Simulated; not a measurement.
# CsHgF3 (Pm-3m): V_F, q = −1

Wanted: the geometry of V_F at charge −1 in CsHgF3 (Pm-3m), and the states that it brings. We take a cell of 40 host atoms with 1 F taken out.

Calculated with an electronic-structure code; plane-wave PAW DFT, PBEsol and LDA; relaxation and single points of a defect supercell at fixed charge in a uniform background.

**1. Set-up**

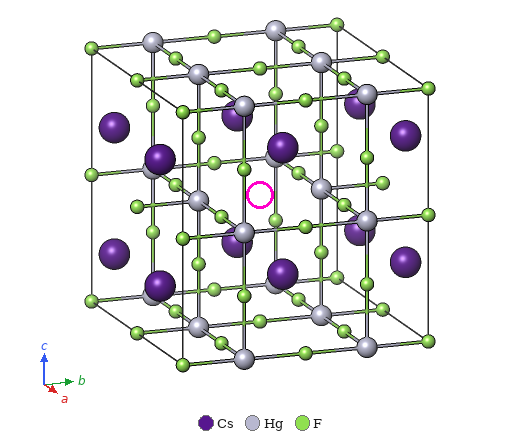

The cell as given, slightly off an axis (caesium purple, mercury light grey, fluorine green). A ring marks the centre wherever it is empty. Some periodic images of atoms are drawn too.

The cell holds 39 atoms: 8 Cs, 8 Hg and 23 F. Its edges and angles: a = 9.143 Å, b = 9.143 Å, c = 9.143 Å, α = 90.0°, β = 90.0°, γ = 90.0°. It derives from CsHgF3 (space group Pm-3m). Nearest the centre at fractional (0.250, 0.500, 0.250): Hg2 at 2.29 Å, Hg12 at 2.29 Å, F13 at 3.23 Å, F3 at 3.23 Å, F9 at 3.23 Å, Cs11 at 3.23 Å, F4 at 3.23 Å, Cs15 at 3.23 Å. The cell carries charge −1.

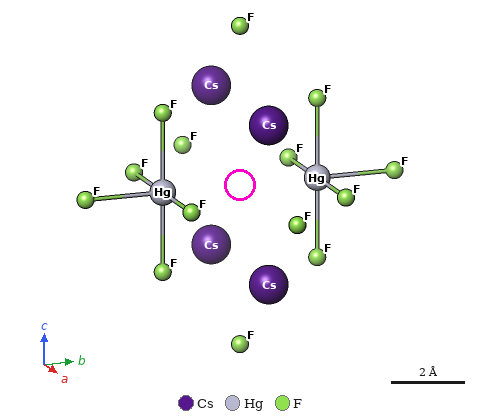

The atoms within 5 Å of the centre. A ring marks the centre wherever it is empty.

Structure file:

```xyz
39
Lattice="9.1429 0.0000 0.0000 0.0000 9.1429 0.0000 0.0000 0.0000 9.1429" Properties=species:S:1:pos:R:3 pbc="T T T"
Cs    0.0000    0.0000    0.0000
Hg    2.2857    2.2857    2.2857
F     0.0000    2.2857    2.2857
F     2.2857    2.2857    0.0000
F     2.2857    0.0000    2.2857
Cs    0.0000    0.0000    4.5715
Hg    2.2857    2.2857    6.8572
F     0.0000    2.2857    6.8572
F     2.2857    2.2857    4.5715
F     2.2857    0.0000    6.8572
Cs    0.0000    4.5715    0.0000
Hg    2.2857    6.8572    2.2857
F     0.0000    6.8572    2.2857
F     2.2857    6.8572    0.0000
Cs    0.0000    4.5715    4.5715
Hg    2.2857    6.8572    6.8572
F     0.0000    6.8572    6.8572
F     2.2857    6.8572    4.5715
F     2.2857    4.5715    6.8572
Cs    4.5715    0.0000    0.0000
Hg    6.8572    2.2857    2.2857
F     4.5715    2.2857    2.2857
F     6.8572    2.2857    0.0000
F     6.8572    0.0000    2.2857
Cs    4.5715    0.0000    4.5715
Hg    6.8572    2.2857    6.8572
F     4.5715    2.2857    6.8572
F     6.8572    2.2857    4.5715
F     6.8572    0.0000    6.8572
Cs    4.5715    4.5715    0.0000
Hg    6.8572    6.8572    2.2857
F     4.5715    6.8572    2.2857
F     6.8572    6.8572    0.0000
F     6.8572    4.5715    2.2857
Cs    4.5715    4.5715    4.5715
Hg    6.8572    6.8572    6.8572
F     4.5715    6.8572    6.8572
F     6.8572    6.8572    4.5715
F     6.8572    4.5715    6.8572
```

Known beforehand: the electronic dielectric constant, 3.33, and the static one, 15.26, computed on the host (DFPT, PBEsol).

The cell's shortest repeat is 9.1 Å.

**2. Relaxing the atoms, PBEsol**

The atoms start from small random displacements, which break the site symmetry. Forces are taken at the zone centre alone. The cell holds 1 electron more than the neutral one, with a uniform background that keeps it neutral on the whole.

qm1.relax/input.yaml reads:

```yaml
crystal:
  lattice:
    - [4.57145785, 0.0, 0.0]
    - [0.0, 4.57145785, 0.0]
    - [0.0, 0.0, 4.57145785]
  atoms:
    - { symbol: Cs, position: [0.0, 0.0, 0.0] }
    - { symbol: Hg, position: [0.5, 0.5, 0.5] }
    - { symbol: F, position: [0.0, 0.5, 0.5] }
    - { symbol: F, position: [0.5, 0.5, 0.0] }
    - { symbol: F, position: [0.5, 0.0, 0.5] }
  supercell: [2, 2, 2]
  defects: [{ vacancy: 14 }]
total_charge: -1
basis:
  ecutwfc: 420
  xc_grid: 2
hamiltonian:
  xc: pbesol
kpoints:
  mp_grid: { grid: [1, 1, 1] }
scf:
  occupations: { method: fixed }
  max_iter: 80
output:
  forces: true
  charged_corrections: { epsilon: 3.33, static_epsilon: 15.26 }
relax:
  f_tol: 0.02
  max_steps: 80
  random_displacement: { seed: 1327 }
checkpoint:
  write: "../qm1.relax.run"
  compress: false
  write_wavefunctions: true
  write_every: 100000
```

Command:

```sh
$ dft run input.yaml --threads 4 --pin off --max-ram 6594MiB --backend cpu --events-out ev --progress --plain --runs-dir out
```

Numbers of over 12 decimals in the logs are rounded to 6 here.

Output:

```text
[... repeated set-up lines and file paths are left out, and long positions are rounded to six places ...]
Engine: dft, aarch64-unknown-linux-gnu
Pseudopotentials: kind: paw
Pseudopotential: Cs, paw, valence charge 9, recommended cutoff 420 eV (normal), Cs.paw
Pseudopotential: Hg, paw, valence charge 20, recommended cutoff 420 eV (normal), Hg.paw
Pseudopotential: F, paw, valence charge 7, recommended cutoff 420 eV (normal), F.paw
Functional definition: PBEsol
  exchange = pbesol_x
  correlation = pbesol_c
Crystal: 39 atoms, lattice volume = 764.283 Å³
Basis set: ecut = 420 eV, 14939 PW (Γ), exchange–correlation on 128×128×128 points (8 copies of the dense FFT grid, shifted against one another)
Bands: 237, of which v1, the nominal top of the filled ones, is band 197 counted from 1 (196 counted from 0)
Symmetry: 1 space group operations
k-points: 1
Non-local potential: Cs, projectors of the file, l = 0: 3, l = 1: 2, l = 2: 2, l = 3: 2
Non-local potential: Hg, projectors of the file, l = 0: 3, l = 1: 2, l = 2: 2, l = 3: 1
Non-local potential: F, projectors of the file, l = 0: 2, l = 1: 2, l = 2: 1
PAW form: soft (Blöchl's): semilocal exchange-correlation on the pseudo side does not see the compensation charge
PAW frozen core: Cs, regenerated for the run's functional, and the local potential with it (the file was generated under x = pbe(κ = 0.804, μ = 0.219515), c = pbe(β = 0.066725))
PAW frozen core: Hg, regenerated for the run's functional, and the local potential with it (the file was generated under x = pbe(κ = 0.804, μ = 0.219515), c = pbe(β = 0.066725))
PAW frozen core: F, regenerated for the run's functional, and the local potential with it (the file was generated under x = pbe(κ = 0.804, μ = 0.219515), c = pbe(β = 0.066725))
PAW one-centre angular grid: Cs, 194 points (default); XC on 64 Gauss nodes
PAW one-centre angular grid: Hg, 590 points (default); XC on 64 Gauss nodes
PAW one-centre angular grid: F, 110 points (default); XC on 64 Gauss nodes
Initial density: superposition of atomic densities (neutral atoms scaled as one to the charged cell's electrons: chi_scale 0, normalization atom), corrected by the library's trained network
Initial wavefunctions: pseudopotential atomic-orbital guess
Functional: x = pbesol(κ = 0.804, μ = 0.123457), c = pbesol(β = 0.046)
SCF iter   1: F=—  HF=-172448.646735 eV  |F-HF|=—  |Δ(HF+E_count)|=         —  Δρ=2.33e-2  dr2=2.93e0  ethr=1.77e-3  ⟨swp⟩=5.0  Hψ=707  notcnv=0  defer=37
preconditioner: auto → Resta (q_TF=auto, 2.443 Å⁻¹)  ε∞=4.2  [insulator: Δε(μ)=1.993 eV  Ē_g=13.698 eV  n_scr=178 (ndim 8)  ℏωp=24.4 eV  f_vac=0.072  ε∞_Penn≈4.2]
SCF iter   2: F=—  HF=-172447.832541 eV  |F-HF|=—  |Δ(HF+E_count)|=   8.14e-1  Δρ=6.23e-3  dr2=1.42e-1  ethr=7.43e-4  ⟨swp⟩=2.0  Hψ=431  notcnv=0  defer=37
SCF iter   3: F=—  HF=-172447.806172 eV  |F-HF|=—  |Δ(HF+E_count)|=   2.64e-2  Δρ=2.08e-3  dr2=2.43e-2  ethr=3.62e-5  ⟨swp⟩=2.0  Hψ=369  notcnv=0  defer=38
SCF iter   4: F=—  HF=-172447.807928 eV  |F-HF|=—  |Δ(HF+E_count)|=   1.76e-3  Δρ=8.64e-4  dr2=4.22e-3  ethr=6.18e-6  ⟨swp⟩=3.0  Hψ=402  notcnv=0  defer=38
SCF iter   5: F=—  HF=-172447.810427 eV  |F-HF|=—  |Δ(HF+E_count)|=   2.50e-3  Δρ=5.17e-4  dr2=1.41e-3  ethr=1.07e-6  ⟨swp⟩=2.0  Hψ=394  notcnv=0  defer=38
SCF iter   6: F=—  HF=-172447.810225 eV  |F-HF|=—  |Δ(HF+E_count)|=   2.02e-4  Δρ=9.56e-5  dr2=6.67e-5  ethr=3.58e-7  ⟨swp⟩=2.0  Hψ=357  notcnv=0  defer=38
SCF iter   7: F=-172447.810301 eV  HF=-172447.810304 eV  |F-HF|=2.93e-6  |Δ(HF+E_count)|=   7.90e-5  Δρ=3.66e-5  dr2=8.27e-6  ethr=2.54e-9  ⟨swp⟩=4.0  Hψ=777  notcnv=0
SCF 1 converged in 7 iterations: F = -172447.810301 eV  dr2 = 8.27e-6
  greatest PAW one-centre occupation: 1.000 electrons in one spin orbital (limit 2), on the Hg atom at site 1 (counted from 0), in its partial waves of l = 0
relax step   1: F+E_penalty+E_count = -172447.81030131 eV  Δ(F+E_penalty+E_count) = +0.000e0 eV  max|allowed force component| = 8.089e-1 eV/Å  Δτ_max = 0.0000 Å  (7 SCF iters, dr2 threshold 1.00e-5 eV, accepted)
[... the SCF cycles and remarks between the steps are left out from here to the last step ...]
relax step   2: F+E_penalty+E_count = -172448.22292368 eV  Δ(F+E_penalty+E_count) = -4.126e-1 eV  max|allowed force component| = 4.057e-1 eV/Å  Δτ_max = 0.1949 Å  (7 SCF iters, dr2 threshold 4.09e-5 eV, accepted)
relax step   3: F+E_penalty+E_count = -172448.31813260 eV  Δ(F+E_penalty+E_count) = -9.521e-2 eV  max|allowed force component| = 3.755e-2 eV/Å  Δτ_max = 0.0903 Å  (7 SCF iters, dr2 threshold 1.03e-5 eV, accepted)
SCF iter   1: F=—  HF=-172448.330928 eV  |F-HF|=—  |Δ(HF+E_count)|=         —  Δρ=2.72e-3  dr2=2.68e-2  ethr=6.31e-5  ⟨swp⟩=4.0  Hψ=430  notcnv=0  defer=38
SCF iter   2: F=—  HF=-172448.322337 eV  |F-HF|=—  |Δ(HF+E_count)|=   8.59e-3  Δρ=1.21e-3  dr2=5.49e-3  ethr=6.81e-6  ⟨swp⟩=2.0  Hψ=326  notcnv=0  defer=38
SCF iter   3: F=—  HF=-172448.320474 eV  |F-HF|=—  |Δ(HF+E_count)|=   1.86e-3  Δρ=2.63e-4  dr2=2.97e-4  ethr=1.39e-6  ⟨swp⟩=2.0  Hψ=370  notcnv=0  defer=38
SCF iter   4: F=—  HF=-172448.320460 eV  |F-HF|=—  |Δ(HF+E_count)|=   1.40e-5  Δρ=1.09e-4  dr2=4.29e-5  ethr=7.53e-8  ⟨swp⟩=2.0  Hψ=368  notcnv=0  defer=34
SCF iter   5: F=—  HF=-172448.321238 eV  |F-HF|=—  |Δ(HF+E_count)|=   7.78e-4  Δρ=3.13e-5  dr2=6.09e-6  ethr=1.09e-8  ⟨swp⟩=2.0  Hψ=368  notcnv=0  defer=34
SCF iter   6: F=—  HF=-172448.321238 eV  |F-HF|=—  |Δ(HF+E_count)|=   5.05e-8  Δρ=1.25e-5  dr2=1.41e-6  ethr=1.55e-9  ⟨swp⟩=2.0  Hψ=349  notcnv=0  defer=34
SCF iter   7: F=—  HF=-172448.321238 eV  |F-HF|=—  |Δ(HF+E_count)|=   3.80e-8  Δρ=7.00e-6  dr2=3.28e-7  ethr=3.58e-10  ⟨swp⟩=2.0  Hψ=360  notcnv=0  defer=34
SCF iter   8: F=-172448.321238 eV  HF=-172448.321238 eV  |F-HF|=6.17e-9  |Δ(HF+E_count)|=   6.56e-8  Δρ=2.10e-6  dr2=3.05e-8  ethr=2.54e-11  ⟨swp⟩=4.0  Hψ=765  notcnv=0
SCF 4 converged in 8 iterations: F = -172448.321238 eV  dr2 = 3.05e-8
relax step   4: F+E_penalty+E_count = -172448.32123805 eV  Δ(F+E_penalty+E_count) = -3.105e-3 eV  max|allowed force component| = 4.434e-3 eV/Å  Δτ_max = 0.0216 Å  (8 SCF iters, accepted)
NSCF: frozen V_eff on 1 k-points
the band table was solved once a step of the walk had ended and its energy, with any forces and stress, was formed, with the checks that follow a solve (983 applications of the Hamiltonian). They found nothing against the state; [...]
SCF converged after 8 iterations
Free energy (F): -172448.321238 eV
Harris-Foulkes:  -172448.321238 eV  (|F-HF|=6.17e-9)
Internal energy: -172448.321238 eV  (E = F + TS)
E sigma→0 (E₀):  -172448.321238 eV
Fermi energy:    5.965677 eV
--- Per-component energies (eV) ---
  E_band       = -4822.916571
  E_kinetic    = 10703.252585
  E_local      = -45837.741806  (includes V_loc(G=0)·N_el)
  E_nonlocal   = 2585.532957
  E_hartree    = 19194.817455
  E_xc         = -4941.719853
  E_vxc        = -5434.959529  (∫ρ·V_xc dr)
  E_paw        = -122726.172540  (= ΣΔE_a)
  E_vpaw       = -5228.681294  (= ΣTr[D̂ρ^β])
  E_aug_tail   = 0.053901  (compensation charges beyond the density's cutoff)
  E_ewald      = -31431.102608
  E_core_change = 4.758671  (= ΣΔE_core)
  E_smearing   = -0.000000  (= −TS)
  E_closure    = -0.000000  (closes the sum)
  E_deformation_potential = -13.876952  (in the stress; not in F)
  Σ components = -172448.321238   (vs F -172448.321238, Δ=0.00e0)
--- Forces (eV/Å), atoms counted from 1 ---
  atom   1  Cs    -0.00033310    -0.00001241     0.00027472
  atom   2  Hg     0.00027832    -0.00087990    -0.00081138
  atom   3  F      0.00003357     0.00076980    -0.00061393
  atom   4  F      0.00002064     0.00169519     0.00021150
  atom   5  F     -0.00049116     0.00324755     0.00063736
  atom   6  Cs     0.00130386    -0.00030961    -0.00035485
  atom   7  Hg     0.00073473    -0.00170890    -0.00130892
  atom   8  F     -0.00170998    -0.00032854    -0.00053035
  atom   9  F     -0.00112863     0.00166688     0.00022602
  atom  10  F     -0.00045111     0.00443942     0.00212299
  atom  11  Cs     0.00010505    -0.00118300     0.00018603
  atom  12  Hg     0.00051022    -0.00428057     0.00004430
  atom  13  F     -0.00115592    -0.00147933     0.00101898
  atom  14  F     -0.00146525     0.00016807    -0.00068309
  atom  15  Cs    -0.00099829     0.00277783     0.00168504
  atom  16  Hg     0.00138323     0.00038448    -0.00122978
  atom  17  F     -0.00193501     0.00001428    -0.00044721
  atom  18  F      0.00130247     0.00051666     0.00281965
  atom  19  F      0.00141656    -0.00229831    -0.00125351
  atom  20  Cs     0.00091668     0.00252445     0.00130212
  atom  21  Hg    -0.00126414    -0.00237254    -0.00043706
  atom  22  F     -0.00093512     0.00051783    -0.00032416
  atom  23  F     -0.00146618    -0.00126785    -0.00063070
  atom  24  F      0.00224819     0.00230319    -0.00043969
  atom  25  Cs    -0.00082504    -0.00077598    -0.00143137
  atom  26  Hg     0.00028333    -0.00125918     0.00009660
  atom  27  F      0.00184037    -0.00072139    -0.00091489
  atom  28  F     -0.00067381    -0.00131300     0.00088491
  atom  29  F      0.00098138    -0.00057438    -0.00047643
  atom  30  Cs    -0.00026821     0.00131799    -0.00272740
  atom  31  Hg    -0.00098053    -0.00052463     0.00094996
  atom  32  F      0.00108942     0.00002789    -0.00094015
  atom  33  F     -0.00038484    -0.00009009     0.00077725
  atom  34  F     -0.00152689    -0.00362552     0.00015483
  atom  35  Cs     0.00224821     0.00155668     0.00124052
  atom  36  Hg     0.00072873     0.00006458     0.00002492
  atom  37  F      0.00182426     0.00211959    -0.00048145
  atom  38  F     -0.00025873     0.00113699     0.00122713
  atom  39  F     -0.00118548    -0.00201966     0.00009576
  max |Σ_I F_I| component: 2.25e-4 eV/Å
--- Charged-cell corrections in eV (Makov–Payne, q = -1.000 e, ε = 15.260) ---
  F (periodic)     = -172448.321238  (uncorrected; the corrections below are reported, never added to it)
  E_corr1          = +0.146416  (monopole, q²α_M/2εL)
  F Makov-Payne    = -172448.174822  (F + E_corr1; no measured alignment; for a localised charge, not one spread in a band: unchecked)
  no potential alignment in this run, which stands beside a crystal: run the host's input off dft write-host-input, and read the two finished runs by dft place-levels (neither reads a slab, a wire or a sheet, whose cell leaves a vacuum)
--- Band table (eV) ---
  k-point 0: bands = ["-106.9353", "-106.9336", "-106.6164", "-106.6162", [... 229 left out ...] "14.4128", "14.5774", "14.5792", "14.6225"]
--- Relaxed structure (4 steps of the walk, 4 accepted, 0 SCFs on fresh bases) ---
  F+E_penalty+E_count = -172448.32123805 eV   max|allowed force component| = 4.434e-3 eV/Å
  atoms:
    - { symbol: Cs, position: [0.001431, -0.000462, -0.000521] }
    - { symbol: Hg, position: [0.251837, 0.257608, 0.249792] }
    - { symbol: F, position: [0.005562, 0.266869, 0.250120] }
    - { symbol: F, position: [0.251386, 0.266726, 0.003530] }
    - { symbol: F, position: [0.252513, -0.000576, 0.249810] }
    - { symbol: Cs, position: [0.001289, -0.000538, 0.499900] }
    - { symbol: Hg, position: [0.251603, 0.250144, 0.749795] }
    - { symbol: F, position: [0.002225, 0.245795, 0.749492] }
    - { symbol: F, position: [0.252126, 0.267152, 0.496048] }
    - { symbol: F, position: [0.252151, -0.000836, 0.749034] }
    - { symbol: Cs, position: [-0.007461, 0.499669, -0.009548] }
    - { symbol: Hg, position: [0.251695, 0.741436, 0.249617] }
    - { symbol: F, position: [0.005457, 0.732659, 0.248951] }
    - { symbol: F, position: [0.252298, 0.731738, 0.003407] }
    - { symbol: Cs, position: [-0.007504, 0.499284, 0.508718] }
    - { symbol: Hg, position: [0.251513, 0.748407, 0.749566] }
    - { symbol: F, position: [0.002147, 0.753220, 0.750100] }
    - { symbol: F, position: [0.250915, 0.730858, 0.495753] }
    - { symbol: F, position: [0.250708, 0.499349, 0.750142] }
    - { symbol: Cs, position: [0.501749, -0.000842, -0.000735] }
    - { symbol: Hg, position: [0.751775, 0.250541, 0.249721] }
    - { symbol: F, position: [0.498077, 0.268035, 0.249549] }
    - { symbol: F, position: [0.752276, 0.246608, 0.000322] }
    - { symbol: F, position: [0.750797, -0.000388, 0.249788] }
    - { symbol: Cs, position: [0.501966, -0.000394, 0.500051] }
    - { symbol: Hg, position: [0.751633, 0.247949, 0.749755] }
    - { symbol: F, position: [0.501018, 0.247007, 0.750233] }
    - { symbol: F, position: [0.751530, 0.246727, 0.499154] }
    - { symbol: F, position: [0.750656, -0.000421, 0.749556] }
    - { symbol: Cs, position: [0.510986, 0.499349, -0.009330] }
    - { symbol: Hg, position: [0.751619, 0.748840, 0.249573] }
    - { symbol: F, position: [0.497874, 0.730988, 0.250169] }
    - { symbol: F, position: [0.751248, 0.752818, 0.000136] }
    - { symbol: F, position: [0.752562, 0.499768, 0.249499] }
    - { symbol: Cs, position: [0.510764, 0.499391, 0.508924] }
    - { symbol: Hg, position: [0.751547, 0.751237, 0.749564] }
    - { symbol: F, position: [0.500924, 0.751623, 0.749229] }
    - { symbol: F, position: [0.752102, 0.752450, 0.498998] }
    - { symbol: F, position: [0.752225, 0.499626, 0.749727] }
```

The job ended after 15 s (4 threads of Arm Neoverse V2, shared host; peak memory 0.91 GiB).

Relaxation path:

```csv
step,energy less that of the first step (eV),largest force component (eV/Å)
1,0.0000,0.8089
2,-0.4126,0.4057
3,-0.5078,0.0375
4,-0.5109,0.0044
```

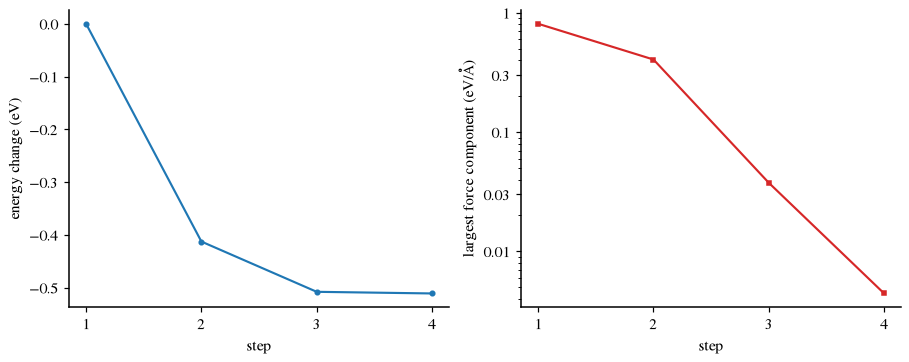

Energy and largest force along the relaxation.

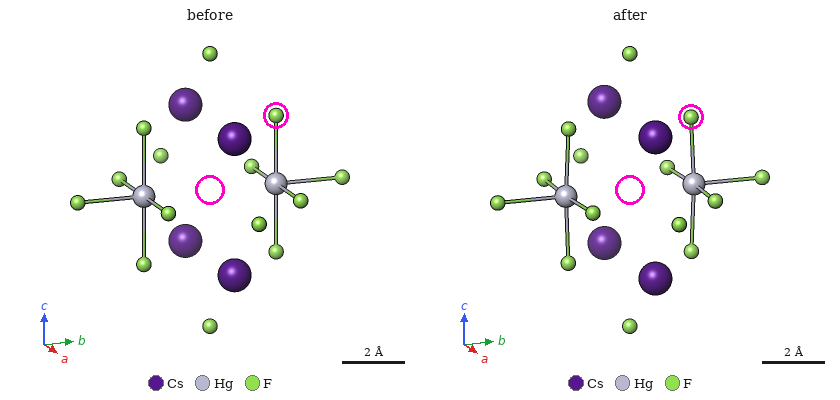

Before and after: the atoms that start within 5 Å of the centre. F18, which moves most, is ringed if it is among them. A ring with no atom in it marks the empty centre.

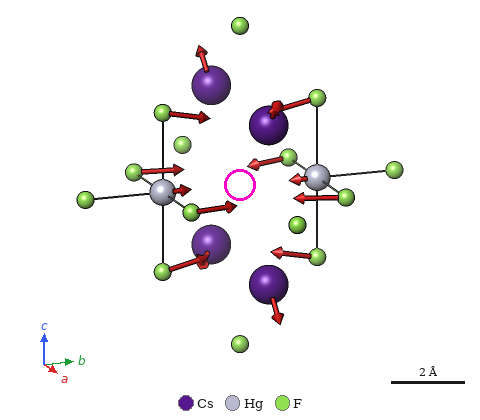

Displacements in the relaxation from the typed sites near the centre, exaggerated, the mean shift taken out; the longest in the cell stands for 0.17 Å. A ring marks the centre wherever it is empty.

The atoms that moved most (Å, from the sites as typed, ahead of the random displacement, the mean shift of all atoms taken out):

```csv
atom,dx,dy,dz,length
F18,-0.007,-0.170,-0.036,0.174
F22,-0.033,0.170,-0.001,0.173
F32,-0.035,-0.169,0.004,0.173
F14,0.006,-0.162,0.034,0.166
F9,0.004,0.162,-0.033,0.165
F3,0.036,0.159,0.004,0.163
F4,-0.003,0.158,0.035,0.162
F13,0.035,-0.154,-0.007,0.158
```

Final coordinates:

```xyz
39
Lattice="9.1429 0.0000 0.0000 0.0000 9.1429 0.0000 0.0000 0.0000 9.1429" Properties=species:S:1:pos:R:3 pbc="T T T"
Cs    0.0131   -0.0042   -0.0048
Hg    2.3025    2.3553    2.2838
F     0.0509    2.4400    2.2868
F     2.2984    2.4387    0.0323
F     2.3087   -0.0053    2.2840
Cs    0.0118   -0.0049    4.5705
Hg    2.3004    2.2870    6.8553
F     0.0203    2.2473    6.8525
F     2.3052    2.4425    4.5353
F     2.3054   -0.0076    6.8484
Cs   -0.0682    4.5684   -0.0873
Hg    2.3012    6.7789    2.2822
F     0.0499    6.6986    2.2761
F     2.3067    6.6902    0.0311
Cs   -0.0686    4.5649    4.6512
Hg    2.2996    6.8426    6.8532
F     0.0196    6.8866    6.8581
F     2.2941    6.6822    4.5326
F     2.2922    4.5655    6.8585
Cs    4.5875   -0.0077   -0.0067
Hg    6.8734    2.2907    2.2832
F     4.5539    2.4506    2.2816
F     6.8780    2.2547    0.0029
F     6.8645   -0.0035    2.2838
Cs    4.5894   -0.0036    4.5719
Hg    6.8721    2.2670    6.8549
F     4.5808    2.2584    6.8593
F     6.8712    2.2558    4.5637
F     6.8632   -0.0038    6.8531
Cs    4.6719    4.5655   -0.0853
Hg    6.8720    6.8466    2.2818
F     4.5520    6.6834    2.2873
F     6.8686    6.8829    0.0012
F     6.8806    4.5693    2.2811
Cs    4.6699    4.5659    4.6531
Hg    6.8713    6.8685    6.8532
F     4.5799    6.8720    6.8501
F     6.8764    6.8796    4.5623
F     6.8775    4.5680    6.8547
```

The largest force component ends at 0.0044 eV/Å, within the tolerance of 0.02 eV/Å. The energy fell by 0.51 eV, counted from the randomly displaced start.

The atoms nearest to the centre after the run:

```csv
atom,distance (Å)
Hg12,2.207
Hg2,2.216
F18,3.083
F13,3.086
F3,3.088
F14,3.094
F9,3.097
F32,3.098
F4,3.103
F22,3.105
```

[end of part 1 of 2]

[Logs are printed without paths, hosts, clocks, repeated set-up lines and the standing remarks that a program may print on its own settings, such as how far it seeks lower states.]

[Hosts, paths, dates, database ids (printed as entryN), source tags and the programs' standing remarks are cut or masked in the printed files.]

[A defect's name tells the site on which it was built; relaxed atoms can leave that site.]

[For some hosts the program warned that the k-mesh of the response run may be too coarse for force constants and the static dielectric constant; such warnings are not shown here.]
